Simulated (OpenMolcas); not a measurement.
# Run report: Cr⁴⁺, multiconfigurational calculation

- system: Cr⁴⁺, among 2 point charges of −3 e at 1.98 Å, linear (D∞h), whose field is part of the energies.
- method: state-averaged CASSCF, active space 2 electrons in the shell 3d, basis ANO-RCC-VDZP, DKH2 scalar Hamiltonian, spin-orbit coupling by RASSI with atomic mean-field integrals (OpenMolcas)

## The input
```
&GATEWAY
Coord
1

Cr 0.0 0.0 0.0
Basis=ANO-RCC-VDZP
Group=XYZ
NoMove
AngMom=0.0 0.0 0.0
AMFI
XField
1 Angstrom 0
0.000000 0.000000 1.980000 -3.000000
&SEWARD
&RASSCF
FileOrb=start.orb
Symmetry=1
Spin=3
nActEl=2 0 0
Inactive=3 6
Ras2=5 0
CIRoot=10 10 1
SDav=10
CIMx=300
Iter=120 100
PrWF=0.3
OrbListing=Nothing
MaxOrb=0
>>> COPY $Project.JobIph JOB001
&RASSCF
FileOrb=start.orb
Symmetry=1
Spin=1
nActEl=2 0 0
Inactive=3 6
Ras2=5 0
CIRoot=15 15 1
SDav=15
CIMx=300
Iter=120 100
PrWF=0.3
OrbListing=Nothing
MaxOrb=0
>>> COPY $Project.JobIph JOB002
&RASSI
NrOfJobIphs=2 10 15
1 2 3 4 5 6 7 8 9 10
1 2 3 4 5 6 7 8 9 10 11 12 13 14 15
IphNames
JOB001
JOB002
EJob
SpinOrbit
DIPRint=1.0
SOCoupling=1000.0
Subsets=2
Property=9
'ANGMOM' 1 'ANGMOM' 2 'ANGMOM' 3 'MLTPL  1' 1 'MLTPL  1' 2 'MLTPL  1' 3
'AMFI' 1 'AMFI' 2 'AMFI' 3
SOProperty=3
'ANGMOM' 1 'ANGMOM' 2 'ANGMOM' 3
```

The file start.orb holds starting orbitals from an earlier step. A driver script formed the levels outside the program, from RASSI's spin-orbit matrix and the active-space energies, averaged over the components of each term or state.

Run as:
```bash
OMP_NUM_THREADS=1 MOLCAS_MEM=1689 MOLCAS_PROJECT=a pymolcas a.inp > a.log  # once for each step of the input, in one work folder
```

## The program's output (extracts)
```
--- SEWARD ---
Basis set label: CR.ANO-RCC...5S4P2D1F.

      Electronic valence basis set:
      ------------------
      Associated Effective Charge  24.000000 au
      Associated Actual Charge     24.000000 au
      Nuclear Model: Point charge

      Shell  nPrim  nBasis  Cartesian Spherical Contaminant
         s      21       5        X
         p      15       4        X
         d      10       2                 X
         f       6       1                 X
                  Relativistic Douglas-Kroll-Hess integrals:
                    - DKH order of Hamiltonian: 2
                    - DKH order of Properties : 0
                  Atomic mean-field integrals
--- RASSCF ---
Wave function specifications:
      -----------------------------

      Number of closed shell electrons          18
      Number of electrons in active shells       2
      Max number of holes in RAS1 space          0
      Max nr of electrons in RAS3 space          0
      Number of inactive orbitals                9
      Number of active orbitals                  5
      Number of secondary orbitals              20
      Spin quantum number                      1.0
      State symmetry                             1
Orbital specifications:
      -----------------------

      Symmetry species                           1   2
                                                ag  au
      Frozen orbitals                            0   0
      Inactive orbitals                          3   6
      Active orbitals                            5   0
      RAS1 orbitals                              0   0
      RAS2 orbitals                              5   0
      RAS3 orbitals                              0   0
      Secondary orbitals                         7  13
      Deleted orbitals                           0   0
      Number of basis functions                 15  19
      Number of CSFs                            10
      Number of root(s) required                10
      Iter CI   SX   CI       RASSCF       Energy    max ROT     max BLB   max BLB  Level Ln srch  Step   QN
          iter iter root      energy       change     param      element    value   shift minimum  type update
 Nr of preliminary CI iterations:   1
      Total energies have been shifted. Add                -1000.00 au
        1   1    8    0   -51.93790947    0.00E+00   3.03E-01*   6  12 2 -6.51E-01*  0.00   0.00    SX    NO
        2   1    8    0   -52.38350271   -4.46E-01*  5.63E-02    5  11 2  1.82E-01*  0.00   0.00    SX    NO
        3   1    7    0   -52.39446173   -1.10E-02* -5.61E-02    6  12 2 -3.68E-02*  0.00   0.00    SX    NO
        4   1    7    0   -52.39579845   -1.34E-03*  4.80E-02    5  11 2  1.86E-02*  0.00   0.00    SX    NO
        5   1    6    0   -52.39607397   -2.76E-04*  1.89E-02    6  12 2 -9.42E-03*  0.00   0.59    LS   YES
        6   1    6    0   -52.39634057   -2.67E-04*  5.90E-03    5  11 2  1.91E-03*  0.00   1.05    QN   YES
        7   1    6    0   -52.39634696   -6.39E-06* -1.74E-03    6  12 2 -9.21E-04*  0.00   0.67    QN   YES
        8   1    5    0   -52.39634914   -2.19E-06*  2.04E-05    4  10 2  2.02E-05   0.00   1.00    QN   YES
        9   1    4    0   -52.39634914   -4.54E-10  -7.51E-07    6  12 2 -4.55E-06   0.00   1.08    QN   YES
      Convergence after  9 iterations
       10   1    4    0   -52.39634914   -8.87E-12  -7.51E-07    6  12 2 -3.16E-07   0.00   1.08    QN   YES
      Natural orbitals and occupation numbers for root  1
      sym 1:   0.500000   0.500000  -0.000000   0.500000   0.500000
      Natural orbitals and occupation numbers for root  2
      sym 1:   0.500000   0.500000  -0.000000   0.500000   0.500000
      Natural orbitals and occupation numbers for root  3
      sym 1:   0.793385   0.206615  -0.000000   0.206615   0.793385
::    RASSCF root number  1 Total energy:  -1052.44217026
::    RASSCF root number  2 Total energy:  -1052.44217026
::    RASSCF root number  3 Total energy:  -1052.44192850
::    RASSCF root number  4 Total energy:  -1052.42426373
::    RASSCF root number  5 Total energy:  -1052.42426373
::    RASSCF root number  6 Total energy:  -1052.41770241
::    RASSCF root number  7 Total energy:  -1052.41770241
::    RASSCF root number  8 Total energy:  -1052.35682656
::    RASSCF root number  9 Total energy:  -1052.29823179
::    RASSCF root number 10 Total energy:  -1052.29823179
--- RASSCF ---
Wave function specifications:
      -----------------------------

      Number of closed shell electrons          18
      Number of electrons in active shells       2
      Max number of holes in RAS1 space          0
      Max nr of electrons in RAS3 space          0
      Number of inactive orbitals                9
      Number of active orbitals                  5
      Number of secondary orbitals              20
      Spin quantum number                      0.0
      State symmetry                             1
Orbital specifications:
      -----------------------

      Symmetry species                           1   2
                                                ag  au
      Frozen orbitals                            0   0
      Inactive orbitals                          3   6
      Active orbitals                            5   0
      RAS1 orbitals                              0   0
      RAS2 orbitals                              5   0
      RAS3 orbitals                              0   0
      Secondary orbitals                         7  13
      Deleted orbitals                           0   0
      Number of basis functions                 15  19
      Number of CSFs                            15
      Number of root(s) required                15
      Iter CI   SX   CI       RASSCF       Energy    max ROT     max BLB   max BLB  Level Ln srch  Step   QN
          iter iter root      energy       change     param      element    value   shift minimum  type update
 Nr of preliminary CI iterations:   1
      Total energies have been shifted. Add                -1000.00 au
        1   1    7    0   -52.31180388    0.00E+00  -1.51E-02    6  13 1 -7.03E-03*  0.00   0.00    SX    NO
        2   1    8    0   -52.31235201   -5.48E-04*  9.84E-03    6  12 2 -9.50E-03*  0.00   0.00    SX    NO
        3   1    8    0   -52.31242366   -7.17E-05*  6.50E-03    6  12 2  4.13E-03*  0.00   0.00    SX    NO
        4   1    7    0   -52.31244150   -1.78E-05*  4.10E-03    6  12 2 -2.05E-03*  0.00   0.00    SX    NO
        5   1    6    0   -52.31244667   -5.18E-06*  1.59E-03    6  12 2  1.05E-03*  0.00   0.64    QN   YES
        6   1    5    0   -52.31244896   -2.28E-06*  5.71E-05    6  12 2  3.04E-05   0.00   1.00    QN   YES
        7   1    4    0   -52.31244896   -1.63E-09   1.67E-05    4  11 2 -1.27E-05   0.00   0.70    QN   YES
      Convergence after  7 iterations
        8   1    4    0   -52.31244896   -3.65E-10   1.67E-05    6  12 2  3.75E-08   0.00   0.70    QN   YES
      Natural orbitals and occupation numbers for root  1
      sym 1:   0.092739   0.822631   0.130999   0.822631   0.130999
      Natural orbitals and occupation numbers for root  2
      sym 1:  -0.000000   1.000000  -0.000000   1.000000   0.000000
      Natural orbitals and occupation numbers for root  3
      sym 1:   0.000000   1.000000   0.000000   1.000000  -0.000000
::    RASSCF root number  1 Total energy:  -1052.38539767
::    RASSCF root number  2 Total energy:  -1052.38249887
::    RASSCF root number  3 Total energy:  -1052.38249887
::    RASSCF root number  4 Total energy:  -1052.36583842
::    RASSCF root number  5 Total energy:  -1052.36583842
::    RASSCF root number  6 Total energy:  -1052.34223057
::    RASSCF root number  7 Total energy:  -1052.34223057
::    RASSCF root number  8 Total energy:  -1052.33063665
::    RASSCF root number  9 Total energy:  -1052.33063665
::    RASSCF root number 10 Total energy:  -1052.28575665
::    RASSCF root number 11 Total energy:  -1052.28575665
::    RASSCF root number 12 Total energy:  -1052.25599782
::    RASSCF root number 13 Total energy:  -1052.25599782
::    RASSCF root number 14 Total energy:  -1052.24912488
::    RASSCF root number 15 Total energy:  -1052.12629394
--- RASSI ---
SPIN-FREE ENERGIES:
  (Shifted by EMIN (a.u.) =      -1052.4421702644)

 SF State       Relative EMIN(au)   Rel lowest level(eV)    D:o, cm**(-1)      L_eff

     1             0.0000000000        0.0000000000              0.0000         3.0
     2             0.0000000000        0.0000000000              0.0000         3.0
     3             0.0002417604        0.0065786344             53.0603         2.5
     4             0.0179065357        0.4872616591           3930.0303         2.9
     5             0.0179065357        0.4872616591           3930.0303         2.9
     6             0.0244678542        0.6658042306           5370.0733         3.0
     7             0.0244678542        0.6658042306           5370.0733         3.0
    11             0.0567725972        1.5448610708          12460.1448         2.1
    12             0.0596713955        1.6237413917          13096.3575         4.0
    13             0.0596713955        1.6237413917          13096.3575         4.0
    14             0.0763318485        2.0770954117          16752.9043         2.2
    15             0.0763318485        2.0770954117          16752.9043         2.2
     8             0.0853437045        2.3223205080          18730.7781         1.9
    16             0.0999396988        2.7194977457          21934.2286         2.2
    17             0.0999396988        2.7194977457          21934.2286         2.2
    18             0.1115336188        3.0349843806          24478.7999         4.0
    19             0.1115336188        3.0349843806          24478.7999         4.0
    10             0.1439384778        3.9167655142          31590.8443         1.3
     9             0.1439384778        3.9167655142          31590.8443         1.3
    20             0.1564136146        4.2562312800          34328.8204         3.9
    21             0.1564136146        4.2562312800          34328.8204         3.9
    22             0.1861724485        5.0660104050          40860.1295         3.9
    23             0.1861724485        5.0660104050          40860.1295         3.9
    24             0.1930453894        5.2530326544          42368.5657         3.8
    25             0.3158763272        8.5954327467          69326.8405         0.5
     Dipole printing threshold changed to   1.00000000E+00
Eigenvalues of complex Hamiltonian:
   -----------------------------------
  (Shifted by EMIN (a.u.) =      -1052.4421702644)

 SO State       Relative EMIN(au)   Rel lowest level(eV)    D:o, cm**(-1)     J-value

     1            -0.0023822711        0.0000000000              0.0000         1.5
     2            -0.0023822711        0.0000000000              0.0000         1.5
     3            -0.0001842248        0.0598118862            482.4154         2.5
     4            -0.0000744732        0.0627983787            506.5031         1.7
     5            -0.0000744732        0.0627983787            506.5031         1.7
     6             0.0000984818        0.0675047238            544.4623         2.5
     7             0.0000984818        0.0675047238            544.4623         2.5
     8             0.0022335064        0.1256017053           1013.0461         1.6
     9             0.0022335064        0.1256017053           1013.0461         1.6
    10             0.0171842372        0.5324318142           4294.3522         2.9
    11             0.0174213437        0.5388838105           4346.3911         3.1
    12             0.0174329032        0.5391983605           4348.9281         2.7
    13             0.0174329032        0.5391983605           4348.9281         2.7
    14             0.0181922421        0.5598610263           4515.5837         2.5
    15             0.0181922421        0.5598610263           4515.5837         2.5
    16             0.0234561723        0.7030998619           5670.8828         2.9
    17             0.0234561723        0.7030998619           5670.8828         2.9
    18             0.0249365830        0.7433838897           5995.7954         3.1
    19             0.0249365830        0.7433838897           5995.7954         3.1
    20             0.0260098478        0.7725889137           6231.3498         2.6
    21             0.0260098478        0.7725889137           6231.3498         2.6
    22             0.0568993755        1.6131357822          13010.8175         2.1
    23             0.0597111411        1.6896478222          13627.9287         1.6
    24             0.0597111411        1.6896478222          13627.9287         1.6
    25             0.0761813722        2.1378256415          17242.7266         2.0
    26             0.0761813722        2.1378256415          17242.7266         2.0
    27             0.0853318483        2.3868227833          19251.0240         2.3
    28             0.0855794254        2.3935596987          19305.3609         2.1
    29             0.0855794254        2.3935596986          19305.3609         2.1
    30             0.0999031932        2.7833292753          22449.0646         1.3
    31             0.0999031932        2.7833292753          22449.0646         1.3
    32             0.1115595234        3.1005141793          25007.3333         2.8
    33             0.1115595234        3.1005141793          25007.3333         2.8
    34             0.1431443122        3.9599800678          31939.3932         1.3
    35             0.1431673513        3.9606069922          31944.4497         1.3
    36             0.1439587618        3.9821423692          32118.1442         1.6
    37             0.1439587618        3.9821423692          32118.1442         1.6
    38             0.1447245576        4.0029807337          32286.2170         1.3
    39             0.1447245576        4.0029807337          32286.2170         1.3
    40             0.1565120493        4.3237347231          34873.2724         3.4
    41             0.1565120493        4.3237347231          34873.2724         3.4
Weights of the five most important spin-orbit-free states for each spin-orbit state.

 SO State  Total energy (au)           Spin-free states, spin, and weights
 -------------------------------------------------------------------------------------------------------
    1        -0.002382       2 1.0  0.4985    1 1.0  0.4985    6 1.0  0.0020    7 1.0  0.0007   17 0.0  0.0003
    2        -0.002382       1 1.0  0.4985    2 1.0  0.4985    7 1.0  0.0020    6 1.0  0.0007   16 0.0  0.0003
    3        -0.000184       3 1.0  0.9805    4 1.0  0.0085    5 1.0  0.0085   11 0.0  0.0024   25 0.0  0.0000
    4        -0.000074       2 1.0  0.8631    1 1.0  0.1342    7 1.0  0.0013    6 1.0  0.0013   19 0.0  0.0000
    5        -0.000074       1 1.0  0.8631    2 1.0  0.1342    6 1.0  0.0013    7 1.0  0.0013   18 0.0  0.0000
    6         0.000098       3 1.0  0.9921    5 1.0  0.0075    4 1.0  0.0003    6 1.0  0.0000    7 1.0  0.0000
    7         0.000098       3 1.0  0.9921    4 1.0  0.0075    5 1.0  0.0003    7 1.0  0.0000    6 1.0  0.0000
    8         0.002234       2 1.0  0.4997    1 1.0  0.4997   13 0.0  0.0003   12 0.0  0.0003    3 1.0  0.0000
    9         0.002234       2 1.0  0.4997    1 1.0  0.4997   12 0.0  0.0003   13 0.0  0.0003    3 1.0  0.0000
   10         0.017184       5 1.0  0.5000    4 1.0  0.5000    9 1.0  0.0000   10 1.0  0.0000    7 1.0  0.0000
   11         0.017421       4 1.0  0.4909    5 1.0  0.4909    3 1.0  0.0174   11 0.0  0.0005    8 1.0  0.0003
   12         0.017433       5 1.0  0.9037    7 1.0  0.0435    6 1.0  0.0435    3 1.0  0.0074   14 0.0  0.0010
```

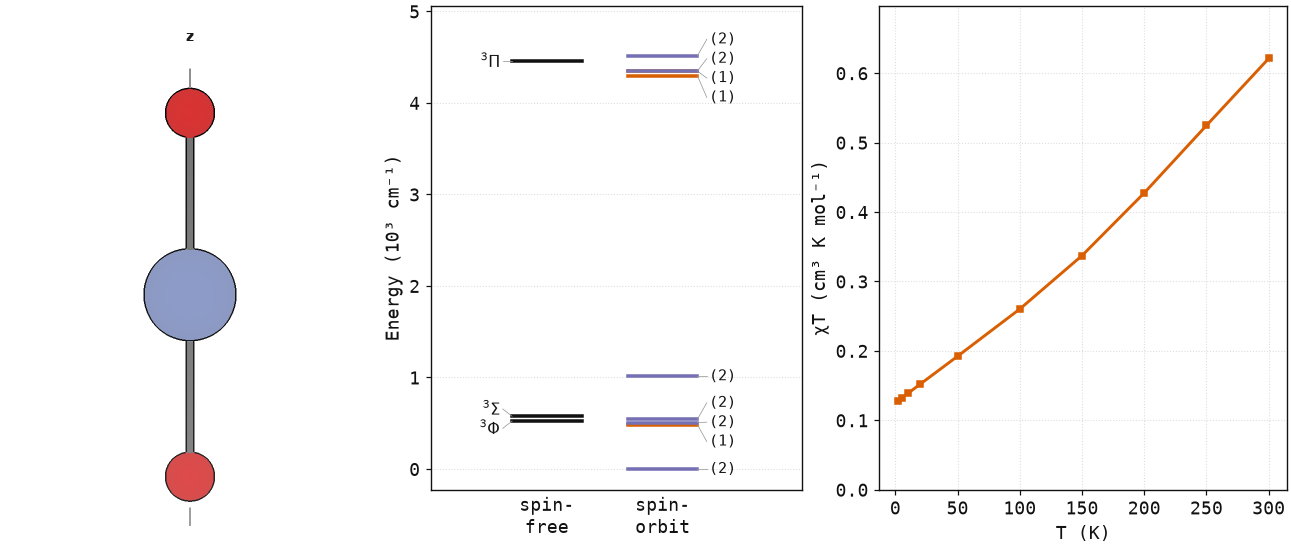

*Cr⁴⁺ (3d²) among 2 point charges of −3 e at 1.98 Å, arranged as: linear (D∞h), with its levels and susceptibility. Labels give the representation in O, Td, D4 or D3 as the site allows (double group for half-integer spin) where it could be assigned and, in brackets, the degeneracy; spin-free states, where drawn, share the zero of the spin-orbit levels. Powder susceptibility by Van Vleck's formula.*

The ground level is doubly degenerate, 100 % from states of spin multiplicity 3. Its principal g values are 0.00, 0.00 and 2.00, easy-axis. The next level lies at 482 cm⁻¹. The lowest spin-free state is ³Φ, from the free-ion F term; of the same spin there follow at 53 cm⁻¹ (³Σ) and 3,930 cm⁻¹ (³Π) above it. χT is 0.128 cm³ K mol⁻¹ at 2 K and 0.621 at 300 K, an effective moment of 2.23 μB.

## Results in brief

```
                                 quantity                                                                 value
                                  outcome                                                             converged
      energy of the lowest spin-free term                                                   −1052.44217 hartree
    energy of the lowest spin-orbit level                                                   −1052.44455 hartree
largest spread among components of a term                                                              0.0 cm⁻¹
                                 hardware  1 thread of Arm Neoverse V1, 24 GiB of memory available, shared host
                                wall time                                                                   5 s
```

## Notes

Without dynamic correlation the splittings between terms come out too large, often by 20 to 50 %. To bear in mind: point charges lack covalency, field too small at true ligand charges.
